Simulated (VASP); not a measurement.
The system is GaN, space group P6_3mc.

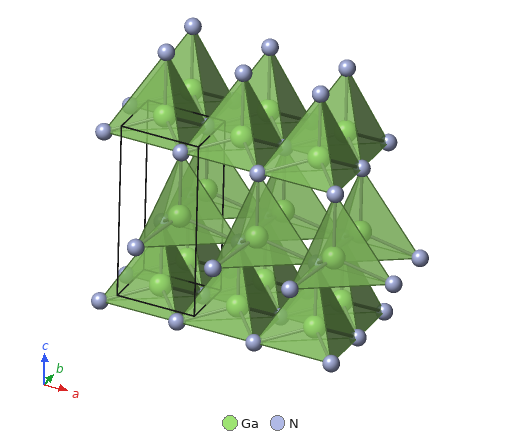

The structure (gallium green, nitrogen light blue). 3×2×1 cells are drawn. Some periodic images of atoms are drawn too.

```xyz
4
Lattice="3.1800 0.0000 0.0000 -1.5900 2.7540 0.0000 0.0000 0.0000 5.1660" Properties=species:S:1:pos:R:3 pbc="T T T"
Ga    1.5900    0.9180    2.5830
Ga    0.0000    1.8360    0.0000
N     1.5900    0.9180    4.5203
N     0.0000    1.8360    1.9373
```

Computed with VASP 6.6.1: PBE; plane waves and PAW (Ga_d, N). Run with PAW datasets (Ga_d, N), PAW release PBE 64, 11×11×6 k-mesh, ENCUT 520 eV, ISMEAR 0, SIGMA 0.01 eV.

The database entry behind the starting cell differs from later determinations by our own check (about 0.3 % short, ideal inner coordinate), so it need not match the best structure at ambient conditions.

**Question.** Give the Born effective charge at this level of theory.

Neutrality makes the Born charges add up to zero. The most electronegative element, N, alone carries negative charge. Symmetry leaves 2 kinds of site among the 4 atoms, and equivalent atoms share their principal values. Mean Born effective charge: Ga1 2.66, N3 -2.66 e.

Born effective charge (e), principal values of the symmetric part by kind of site:

```tsv
atom	atoms with these values	low	middle	high	mean
Ga1	2	2.61	2.61	2.74	2.66
N3	2	-2.74	-2.61	-2.61	-2.66
```

In full for Ga1:

```
2.61 0.00 0.00
0.00 2.61 0.00
0.00 0.00 2.74
```

The run (VASP, dielectric response, PBE, GaN, 4 atoms, k-mesh 11×11×6, cutoff 520 eV) took 17 min on 4 MPI ranks of AMD EPYC 7R43 (Zen 3), shared host.

[Lines on the potential files, build, host, timing and source positions are cut from VASP's logs without a mark.]

[Logs are printed without paths, hosts, clocks, repeated set-up lines and the standing remarks that a program may print on its own settings, such as how far it seeks lower states.]

[Hosts, paths, dates, database ids (printed as entryN), source tags and the programs' standing remarks are cut or masked in the printed files.]
